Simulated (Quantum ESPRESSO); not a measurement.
PbF$_{2}$: fields calculation (part 1 of 2)

System: PbF$_{2}$ (Fm-3m, 3 atoms in the cell).
Method: Kohn-Sham DFT of a periodic cell, PBE with D3(BJ), spin-orbit coupling, PseudoDojo 0.4 FR PBE stringent, no spin polarisation (Quantum ESPRESSO 7.5).

The structure derives from an entry of the Crystallography Open Database.

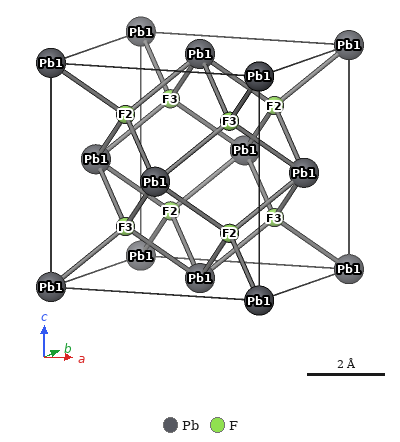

Figure 1. The input geometry (ball-and-stick view of the cell 4 times as large as that of the calculation, set on its symmetry axes, seen slightly off an axis; atoms are numbered from 1 in the order of the input). An atom can appear more than once, as a periodic image.

**The input**
```
&CONTROL
  calculation = 'scf'
  prefix = 'pwscf'
  outdir = './tmp'
  pseudo_dir = './pseudo'
  tprnfor = .true.
  tstress = .true.
  disk_io = 'low'
/
&SYSTEM
  ibrav = 0
  nat = 3
  ntyp = 2
  ecutwfc = 90
  nbnd = 52
  occupations = 'smearing'
  smearing = 'mv'
  degauss = 0.00367493
  noncolin = .true.
  lspinorb = .true.
  vdw_corr = 'grimme-d3'
  dftd3_version = 4
/
&ELECTRONS
  conv_thr = 6d-10
  electron_maxstep = 120
  mixing_beta = 0.5
/
ATOMIC_SPECIES
Pb   207.2000 Pb.upf
F     18.9984 F.upf
CELL_PARAMETERS angstrom
   0.0000000000    2.9636600000    2.9636600000
   2.9636600000    0.0000000000    2.9636600000
   2.9636600000    2.9636600000    0.0000000000
ATOMIC_POSITIONS crystal
Pb     0.0000000000    0.0000000000    0.0000000000
F      0.7500000000    0.7500000000    0.7500000000
F      0.2500000000    0.2500000000    0.2500000000
K_POINTS automatic
8 8 8 0 0 0
```

**File pp_density.in**
```
&INPUTPP
  prefix = 'pwscf'
  outdir = './tmp'
  filplot = 'density.dat'
  plot_num = 0
/
&PLOT
  nfile = 1
  filepp(1) = 'density.dat'
  iflag = 3
  output_format = 6
  fileout = 'density.cube'
/
```

**File pp_potential.in**
```
&INPUTPP
  prefix = 'pwscf'
  outdir = './tmp'
  filplot = 'potential.dat'
  plot_num = 11
/
&PLOT
  nfile = 1
  filepp(1) = 'potential.dat'
  iflag = 3
  output_format = 6
  fileout = 'potential.cube'
/
```

**File pp_potential_ks.in**
```
&INPUTPP
  prefix = 'pwscf'
  outdir = './tmp'
  filplot = 'potential_ks.dat'
  plot_num = 1
/
&PLOT
  nfile = 1
  filepp(1) = 'potential_ks.dat'
  iflag = 3
  output_format = 6
  fileout = 'potential_ks.cube'
/
```

Hardware: 1 thread of AMD EPYC (Zen 3), 24 GiB of memory available, shared host.

Launched with:
```bash
OMP_NUM_THREADS=1 pw.x -in pw.in > pw.out
OMP_NUM_THREADS=1 pp.x -in pp_density.in > pp_density.out
OMP_NUM_THREADS=1 pp.x -in pp_potential.in > pp_potential.out
OMP_NUM_THREADS=1 pp.x -in pp_potential_ks.in > pp_potential_ks.out
```

**Log**
```
This program is part of the open-source Quantum ESPRESSO suite
     for quantum simulation of materials; please cite
         "P. Giannozzi et al., J. Phys.:Condens. Matter 21 395502 (2009);
         "P. Giannozzi et al., J. Phys.:Condens. Matter 29 465901 (2017);
         "P. Giannozzi et al., J. Chem. Phys. 152 154105 (2020);
          URL
     in publications or presentations arising from this work. More details at

     Message from routine setup:
     using ibrav=0 with symmetry is DISCOURAGED, use correct ibrav instead

     G-vector sticks info
     --------------------
     sticks:   dense  smooth     PW     G-vecs:    dense   smooth      PW
     Sum        1555    1555    439                40677    40677    6231

     Using Slab Decomposition

     bravais-lattice index     =            0
     lattice parameter (alat)  =       7.9203  a.u.
     unit-cell volume          =     351.3272 (a.u.)^3
     number of atoms/cell      =            3
     number of atomic types    =            2
     number of electrons       =        36.00
     number of Kohn-Sham states=           52
     kinetic-energy cutoff     =      90.0000  Ry
     charge density cutoff     =     360.0000  Ry
     scf convergence threshold =      6.0E-10
     mixing beta               =       0.5000
     number of iterations used =            8  plain     mixing
     Exchange-correlation= PBE
                           (   1   4   3   4   0   0   0)
     Non magnetic calculation with spin-orbit

     celldm(1)=   7.920311  celldm(2)=   0.000000  celldm(3)=   0.000000
     celldm(4)=   0.000000  celldm(5)=   0.000000  celldm(6)=   0.000000

     crystal axes: (cart. coord. in units of alat)
               a(1) = (   0.000000   0.707107   0.707107 )
               a(2) = (   0.707107   0.000000   0.707107 )
               a(3) = (   0.707107   0.707107   0.000000 )

     reciprocal axes: (cart. coord. in units 2 pi/alat)
               b(1) = ( -0.707107  0.707107  0.707107 )
               b(2) = (  0.707107 -0.707107  0.707107 )
               b(3) = (  0.707107  0.707107 -0.707107 )

     PseudoPot. # 1 for Pb read from file:
     Pb.upf
     Pseudo is Norm-conserving + core correction, Zval = 22.0
     Generated using ONCVPSP code by D. R. Hamann
     Using radial grid of 1782 points, 10 beta functions with:
                l(1) =   0
                l(2) =   0
                l(3) =   1
                l(4) =   1
                l(5) =   1
                l(6) =   1
                l(7) =   2
                l(8) =   2
                l(9) =   2
               l(10) =   2

     PseudoPot. # 2 for F  read from file:
     F.upf
     Pseudo is Norm-conserving + core correction, Zval =  7.0
     Generated using ONCVPSP code by D. R. Hamann
     Using radial grid of  832 points,  8 beta functions with:
                l(1) =   0
                l(2) =   0
                l(3) =   1
                l(4) =   1
                l(5) =   1
                l(6) =   1
                l(7) =   2
                l(8) =   2

     atomic species   valence    mass     pseudopotential
     Pb               22.00   207.20000     Pb( 1.00)
     F                 7.00    18.99840     F ( 1.00)

     48 Sym. Ops., with inversion, found

   Cartesian axes

     site n.     atom                  positions (alat units)
         1        Pb     tau(   1) = (   0.0000000   0.0000000   0.0000000  )
         2        F      tau(   2) = (   1.0606602   1.0606602   1.0606602  )
         3        F      tau(   3) = (   0.3535534   0.3535534   0.3535534  )

     --------------------------------------------
     DFT-D3 Dispersion Correction (3-body terms):
     --------------------------------------------
       Reference C6 values for interpolation:

         atom   Coordination number   C6
         F          0.000            19.38
         F          0.998            14.27
         Pb         0.000          1477.63
         Pb         0.938          1266.00
         Pb         1.936          1088.91
         Pb         2.908          1048.37
         Pb         3.910           910.57

       Values used:

         atom   Coordination number  R0_AB[au]  C6      C8
         Pb         4.996            4.041    910.57 144158.18
         F          2.143            2.173     14.27    244.15
         F          2.143            2.173     14.27    244.15

         Molecular C6 ( Ry / a.u.^6 ) =      1371.82

     number of k points=    29  Marzari-Vanderbilt smearing, width (Ry)=  0.0037
                       cart. coord. in units 2pi/alat
        k(    1) = (   0.0000000   0.0000000   0.0000000), wk =   0.0019531
        k(    2) = (   0.0883883   0.0883883  -0.0883883), wk =   0.0156250
        k(    3) = (   0.1767767   0.1767767  -0.1767767), wk =   0.0156250
        k(    4) = (   0.2651650   0.2651650  -0.2651650), wk =   0.0156250
        k(    5) = (  -0.3535534  -0.3535534   0.3535534), wk =   0.0078125
        k(    6) = (   0.1767767   0.0000000   0.0000000), wk =   0.0117188
        k(    7) = (   0.2651650   0.0883883  -0.0883883), wk =   0.0468750
        k(    8) = (   0.3535534   0.1767767  -0.1767767), wk =   0.0468750
        k(    9) = (  -0.2651650  -0.4419417   0.4419417), wk =   0.0468750
        k(   10) = (  -0.1767767  -0.3535534   0.3535534), wk =   0.0468750
        k(   11) = (  -0.0883883  -0.2651650   0.2651650), wk =   0.0468750
        k(   12) = (   0.0000000  -0.1767767   0.1767767), wk =   0.0234375
        k(   13) = (   0.3535534   0.0000000   0.0000000), wk =   0.0117188
        k(   14) = (   0.4419417   0.0883883  -0.0883883), wk =   0.0468750
        k(   15) = (  -0.1767767  -0.5303301   0.5303301), wk =   0.0468750
        k(   16) = (  -0.0883883  -0.4419417   0.4419417), wk =   0.0468750
        k(   17) = (   0.0000000  -0.3535534   0.3535534), wk =   0.0234375
        k(   18) = (   0.5303301  -0.0000000   0.0000000), wk =   0.0117188
        k(   19) = (  -0.0883883  -0.6187184   0.6187184), wk =   0.0468750
        k(   20) = (   0.0000000  -0.5303301   0.5303301), wk =   0.0234375
        k(   21) = (  -0.7071068   0.0000000   0.0000000), wk =   0.0058594
        k(   22) = (   0.3535534   0.1767767   0.0000000), wk =   0.0468750
        k(   23) = (  -0.2651650  -0.4419417   0.6187184), wk =   0.0937500
        k(   24) = (  -0.1767767  -0.3535534   0.5303301), wk =   0.0468750
        k(   25) = (  -0.1767767  -0.5303301   0.7071068), wk =   0.0468750
        k(   26) = (  -0.0883883  -0.4419417   0.6187184), wk =   0.0937500
        k(   27) = (   0.0000000  -0.3535534   0.5303301), wk =   0.0468750
        k(   28) = (  -0.7071068   0.1767767  -0.0000000), wk =   0.0234375
        k(   29) = (  -0.7071068   0.3535534   0.0000000), wk =   0.0117188

     Dense  grid:    40677 G-vectors     FFT dimensions: (  48,  48,  48)

     Initial potential from superposition of free atoms

     starting charge      35.9974, renormalised to      36.0000
     Starting wfcs are   42 randomized atomic wfcs +   10 random wfcs

     Self-consistent Calculation

     iteration #  1     ecut=    90.00 Ry     beta= 0.50
     Davidson diagonalization with overlap
     ethr =  1.00E-02,  avg # of iterations =  5.6

     total energy              =    -518.65832585 Ry
     estimated scf accuracy    <       0.45584021 Ry

     iteration #  2     ecut=    90.00 Ry     beta= 0.50
     Davidson diagonalization with overlap
     ethr =  1.27E-03,  avg # of iterations =  2.3

     total energy              =    -518.78647339 Ry
     estimated scf accuracy    <       0.11609530 Ry

     iteration #  3     ecut=    90.00 Ry     beta= 0.50
     Davidson diagonalization with overlap
     ethr =  3.22E-04,  avg # of iterations =  2.3

     total energy              =    -518.80826401 Ry
     estimated scf accuracy    <       0.00492818 Ry

     iteration #  4     ecut=    90.00 Ry     beta= 0.50
     Davidson diagonalization with overlap
     ethr =  1.37E-05,  avg # of iterations =  5.7

     total energy              =    -518.80877808 Ry
     estimated scf accuracy    <       0.00044752 Ry

     iteration #  5     ecut=    90.00 Ry     beta= 0.50
     Davidson diagonalization with overlap
     c_bands:  1 eigenvalues not converged
     ethr =  1.24E-06,  avg # of iterations =  4.8

     total energy              =    -518.80881895 Ry
     estimated scf accuracy    <       0.00002466 Ry

     iteration #  6     ecut=    90.00 Ry     beta= 0.50
     Davidson diagonalization with overlap
     ethr =  6.85E-08,  avg # of iterations =  2.0

     total energy              =    -518.80881876 Ry
     estimated scf accuracy    <       0.00001490 Ry

     iteration #  7     ecut=    90.00 Ry     beta= 0.50
     Davidson diagonalization with overlap
     ethr =  4.14E-08,  avg # of iterations =  1.5

     total energy              =    -518.80882034 Ry
     estimated scf accuracy    <       0.00000071 Ry

     iteration #  8     ecut=    90.00 Ry     beta= 0.50
     Davidson diagonalization with overlap
     ethr =  1.97E-09,  avg # of iterations =  2.0

     total energy              =    -518.80882057 Ry
     estimated scf accuracy    <       0.00000026 Ry

     iteration #  9     ecut=    90.00 Ry     beta= 0.50
     Davidson diagonalization with overlap
     ethr =  7.18E-10,  avg # of iterations =  2.0

     total energy              =    -518.80882062 Ry
     estimated scf accuracy    <          1.3E-09 Ry

     iteration # 10     ecut=    90.00 Ry     beta= 0.50
     Davidson diagonalization with overlap
     ethr =  3.64E-12,  avg # of iterations =  2.6

     End of self-consistent calculation

          k = 0.0000 0.0000 0.0000 (  5029 PWs)   bands (ev):

  -130.3235-130.3235 -88.7625 -88.7625 -66.4382 -66.4382 -66.4382 -66.4382
   -14.5979 -14.5979 -13.9817 -13.9817  -9.3850  -9.3850  -9.3850  -9.3850
    -6.8659  -6.8659  -6.8174  -6.8174  -6.8174  -6.8174   1.8928   1.8928
     3.9792   3.9792   3.9792   3.9792   3.9853   3.9853   4.3444   4.3444
     4.5072   4.5072   4.5072   4.5072  11.5196  11.5196  13.9431  13.9431
    13.9431  13.9431  17.1753  17.1753  21.6734  21.6734  21.6734  21.6734
    23.5757  23.5758  23.9662  23.9665

          k = 0.0884 0.0884-0.0884 (  5038 PWs)   bands (ev):

  -130.3235-130.3235 -88.7625 -88.7625 -66.4382 -66.4382 -66.4382 -66.4382
   -14.5682 -14.5682 -14.0091 -14.0091  -9.3841  -9.3841  -9.3698  -9.3698
    -6.8520  -6.8520  -6.8111  -6.8111  -6.8076  -6.8076   1.6208   1.6208
     3.8426   3.8426   3.9382   3.9382   3.9565   3.9565   4.3832   4.3832
     4.4770   4.4770   4.8826   4.8826  11.4865  11.4865  13.5503  13.5503
    14.0732  14.0732  18.0844  18.0844  21.2276  21.2276  21.2503  21.2503
    23.2960  23.2960  23.9295  23.9296

          k = 0.1768 0.1768-0.1768 (  5051 PWs)   bands (ev):

  -130.3235-130.3235 -88.7625 -88.7625 -66.4383 -66.4383 -66.4382 -66.4382
   -14.4898 -14.4898 -14.0799 -14.0799  -9.3820  -9.3820  -9.3345  -9.3345
    -6.8417  -6.8417  -6.7955  -6.7955  -6.7609  -6.7609   1.1214   1.1214
     3.6467   3.6467   3.8329   3.8329   3.9039   3.9039   4.3594   4.3594
     4.4030   4.4030   5.6065   5.6065  11.3300  11.3300  13.2713  13.2713
    14.3934  14.3934  19.3782  19.3782  20.6662  20.6662  20.6774  20.6774
    22.1436  22.1436  24.1017  24.1018

          k = 0.2652 0.2652-0.2652 (  5045 PWs)   bands (ev):

  -130.3235-130.3235 -88.7625 -88.7625 -66.4383 -66.4383 -66.4382 -66.4382
   -14.3894 -14.3894 -14.1703 -14.1703  -9.3800  -9.3800  -9.3012  -9.3012
    -6.8412  -6.8412  -6.7797  -6.7797  -6.7051  -6.7051   0.7353   0.7353
     3.4700   3.4700   3.7319   3.7319   3.8548   3.8548   4.3271   4.3271
     4.3272   4.3272   6.2043   6.2043  11.1660  11.1660  13.3418  13.3418
    14.7222  14.7222  19.7378  19.7378  20.3279  20.3279  20.3777  20.3777
    21.1574  21.1574  24.2548  24.2548

          k =-0.3536-0.3536 0.3536 (  5084 PWs)   bands (ev):

  -130.3235-130.3235 -88.7625 -88.7625 -66.4383 -66.4383 -66.4382 -66.4382
   -14.3142 -14.3142 -14.2406 -14.2406  -9.3792  -9.3792  -9.2881  -9.2881
    -6.8415  -6.8415  -6.7730  -6.7730  -6.6817  -6.6817   0.5953   0.5953
     3.3969   3.3969   3.6909   3.6909   3.8354   3.8354   4.2953   4.2953
     4.3129   4.3129   6.4334   6.4334  11.1141  11.1141  13.4124  13.4124
    14.8608  14.8608  19.7209  19.7209  20.2302  20.2302  20.2812  20.2812
    20.7845  20.7845  24.3562  24.3562

          k = 0.1768 0.0000 0.0000 (  5033 PWs)   bands (ev):

  -130.3235-130.3235 -88.7625 -88.7625 -66.4382 -66.4382 -66.4382 -66.4382
   -14.5588 -14.5588 -14.0175 -14.0175  -9.3806  -9.3806  -9.3679  -9.3679
    -6.8440  -6.8440  -6.8150  -6.8150  -6.8017  -6.8017   1.5304   1.5304
     3.7381   3.7381   3.7913   3.7913   4.1017   4.1017   4.5047   4.5047
     4.5956   4.5956   4.8189   4.8189  11.4460  11.4460  13.4770  13.4770
    14.1171  14.1171  18.2635  18.2635  20.6500  20.6500  21.8039  21.8039
    23.4201  23.4201  23.7031  23.7031

          k = 0.2652 0.0884-0.0884 (  5047 PWs)   bands (ev):

  -130.3235-130.3235 -88.7625 -88.7625 -66.4382 -66.4382 -66.4382 -66.4382
   -14.4984 -14.4984 -14.0715 -14.0715  -9.3771  -9.3771  -9.3412  -9.3412
    -6.8298  -6.8298  -6.8023  -6.8023  -6.7702  -6.7702   1.1180   1.1180
     3.5445   3.5445   3.6307   3.6307   4.1951   4.1951   4.4194   4.4194
     4.5939   4.5939   5.4204   5.4204  11.2905  11.2905  13.2911  13.2911
    14.3318  14.3318  18.7063  18.7063  20.7427  20.7427  21.5046  21.5046
    22.9364  22.9364  23.3024  23.3024

          k = 0.3536 0.1768-0.1768 (  5065 PWs)   bands (ev):

  -130.3235-130.3235 -88.7625 -88.7625 -66.4383 -66.4383 -66.4382 -66.4382
   -14.4086 -14.4086 -14.1509 -14.1509  -9.3732  -9.3732  -9.3094  -9.3094
    -6.8281  -6.8281  -6.7828  -6.7828  -6.7197  -6.7197   0.7165   0.7165
     3.3775   3.3775   3.5331   3.5331   4.1057   4.1057   4.3722   4.3722
     4.5493   4.5493   6.0579   6.0579  11.1882  11.1882  13.2914  13.2914
    14.5577  14.5577  18.4537  18.4537  20.9678  20.9678  21.3385  21.3385
    22.1584  22.1584  23.3292  23.3292

          k =-0.2652-0.4419 0.4419 (  5070 PWs)   bands (ev):

  -130.3235-130.3235 -88.7625 -88.7625 -66.4383 -66.4383 -66.4382 -66.4382
   -14.3195 -14.3195 -14.2325 -14.2325  -9.3705  -9.3705  -9.2915  -9.2915
    -6.8279  -6.8279  -6.7711  -6.7711  -6.6884  -6.6884   0.5087   0.5087
     3.2866   3.2866   3.5539   3.5539   3.8948   3.8948   4.4529   4.4529
     4.4727   4.4727   6.4063   6.4063  11.2076  11.2076  13.3134  13.3134
    14.6729  14.6729  18.3140  18.3140  20.5701  20.5701  21.3713  21.3713
    21.8454  21.8454  23.7533  23.7533
```

Cost: the Quantum ESPRESSO run behind this (3 atoms in its input) took 3.2 min (wall time) on one thread of AMD EPYC 7B13 (Zen 3). The machine was shared with other jobs, which can slow a run.
